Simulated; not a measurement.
# CoCl2: one candidate structure

Where does CoCl2 go from the start given, structure listed in a database for this formula (R-3m, No. 166)?

Computed with an electronic-structure code (DFT r2SCAN, scalar-relativistic, plane waves, PAW, unless a step's input says otherwise).

## (1) The structure to begin with

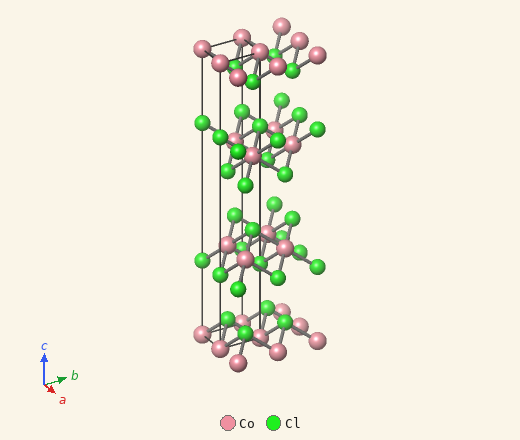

Start, viewed slightly off an axis; cobalt pink, chlorine green. 2×2×1 cells are drawn. Atoms on the faces are drawn again on the opposite ones. The cell drawn here is the conventional one.

Structure file:

```xyz
3
Lattice="1.7740 1.0242 5.9251 -1.7740 1.0242 5.9251 0.0000 -2.0484 5.9251" Properties=species:S:1:pos:R:3 pbc="T T T"
Co    0.0000    0.0000    0.0000
Cl    0.0000    0.0000   13.1682
Cl    0.0000    0.0000    4.6070
```

## (2) Quick check of gap, pressure and forces

input.yaml reads:

```yaml
crystal:
  lattice:
    - [1.7739529591, 1.0241922184, 5.9250949398]
    - [-1.7739529591, 1.0241922184, 5.9250949398]
    - [0.0, -2.0483844369, 5.9250949398]
  atoms:
    - { symbol: Co, position: [0.0, 0.0, 0.0], spin: 3.0 }
    - { symbol: Cl, position: [0.74081789, 0.74081789, 0.74081789] }
    - { symbol: Cl, position: [0.25918211, 0.25918211, 0.25918211] }
basis:
  ecutwfc: 500
kpoints:
  mp_grid: { grid: [6, 6, 6] }
hamiltonian:
  xc: r2scan
scf:
  occupations: { method: gaussian, width: 0.1 }
  lower_state_search: "off"
output:
  forces: true
  stress: true
  eigenvalues: true
  populations: true
magnetization:
  spin_polarized: true
```

On the command line:

```bash
dft run input.yaml --threads 1 --pin off --max-ram 2560MiB --backend cpu --events-out ev --progress --plain --runs-dir out
```

Output, cut to the lines that bear on the results:

```text
Warning: RAYON_NUM_THREADS=1 ignored (pool sized by the plan → 1); use --threads N
[...]
Pseudopotentials: kind: paw
Pseudopotential: Co, paw, valence charge 17, recommended cutoff 500 eV (meta_gga), Co.paw
Pseudopotential: Cl, paw, valence charge 7, recommended cutoff 500 eV (meta_gga), Cl.paw
Functional definition: r2SCAN
[...]
Crystal: 3 atoms, lattice volume = 64.591 Å³
Basis set: ecut = 500 eV, 1665 PW (Γ), FFT grids on a1−a3, a2−a3, a3, exchange–correlation on 108×108×192 points (64 copies of the dense FFT grid, shifted against one another)
Bands: 21, of which v1, the nominal top of the filled ones, is band 16 counted from 1 (15 counted from 0)
Symmetry: 12 space group operations
Space group: R-3m (ITA 166), of the structure as read, at distance tolerance 4.0e-5 Å
Magnetic group: BNS 166.97 (UNI 1327), of the structure as read, at distance tolerance 4.0e-5 Å
k-points: 32 of 216
[...]
Starting moments: Σ|m| = 3 μB on 1 of 3 sites
[...]
SCF iter   1: F=-7215.900617 eV  HF=-7311.908827 eV  |F-HF|=9.60e1  |Δ(HF+E_count)|=         —  Δρ=3.47e-1 (↑6.81e-2 ↓3.47e-1)  dr2=1.06e2  dr2_τ=3.83e-1  dr2_m=1.24e1  M=0.893 μB ∫|m|=0.915 μB  β_m=0.30  ethr=3.10e-3  ⟨swp⟩=5.6  Hψ=6460  notcnv=0
[...]
spin=Collinear: Kerker preconditioning applied to the charge; magnetization (m = ρ↑ − ρ↓) channel mixes plain (no charge-response kernel on spin).
[...]
SCF iter  18: F=-7301.661392 eV  HF=-7301.661392 eV  |F-HF|=9.13e-8  |Δ(HF+E_count)|=   1.61e-6  Δρ=9.92e-6 (↑8.23e-6 ↓9.92e-6)  dr2=8.98e-8  dr2_τ=3.73e-9  dr2_m=3.47e-9  M=3.000 μB ∫|m|=3.050 μB  ethr=3.23e-10  ⟨swp⟩=6.9  Hψ=6867  notcnv=0
[...]
this state was not tested for a lower state beside it, because the mixer in use, unlike msr1, does not test its closes by its own steps (another_mixer; see scf.mixing.algorithm and scf.lower_state_search)
SCF converged after 18 iterations
Magnetization: 3.0000 μB (17.0000 up, 14.0000 down)
Absolute magnetization: 3.0470 μB (∫|ρ↑−ρ↓|, with the PAW one-centre terms)
Spin contamination: 0.0062 ħ² per cell (⟨S²⟩ above its minimum at these occupations)
Per-site moments (μB) at R_I (Å): [(2.6067106123222024, 1.004770632147931), (0.14193205484763502, 1.004770632147931), (0.14193205484763505, 1.004770632147931)]
Free energy (F): -7301.661392 eV
[...]
E sigma→0 (E₀):  -7301.661392 eV
Fermi energy:    5.219524 eV
[...]
--- Forces (eV/Å), atoms counted from 1 ---
  atom   1  Co    -0.00000000     0.00000000     0.00000000
  atom   2  Cl     0.00000000    -0.00000000     0.00696218
  atom   3  Cl     0.00000000     0.00000000    -0.00696218
[...]
--- Stress (GPa, compression-positive) ---
        0.098370       0.000000       0.000000
        0.000000       0.098370      -0.000000
        0.000000      -0.000000       0.188751
  P = ⅓ Tr σ = 0.1285 GPa (1.285 kbar)
--- Band table (eV; the first three rows and the last of 64) ---
[... band rows left out ...]
[...]
--- Löwdin populations: 3 sites ---
  site symbol       q [e]    m [muB]
     0     Co     15.8898     2.6106
     1     Cl      7.4749     0.1969
     2     Cl      7.4749     0.1969
  spilling = 0.005175 (of n_electrons = 31.000000)
```

Run time: 31 s. Hardware: 1 thread of Arm Neoverse V2, shared host; peak memory 0.53 GiB.

By site:

```csv
atom,moment in the atom's sphere (μB),Löwdin electrons
Co1,2.61,15.89
Cl2,0.14,7.47
Cl3,0.14,7.47
```

The Löwdin counts miss 0.16 of the 31 electrons, which the atomic orbitals do not span, so they are no charges.

From the probe: pressure 0.1 GPa, largest force 0.01 eV/Å, gap on this mesh 1.55 eV. By this gap the next run takes a mesh of 12×12×12 and a smearing of 0.02 eV.

[end of part 1 of 2]
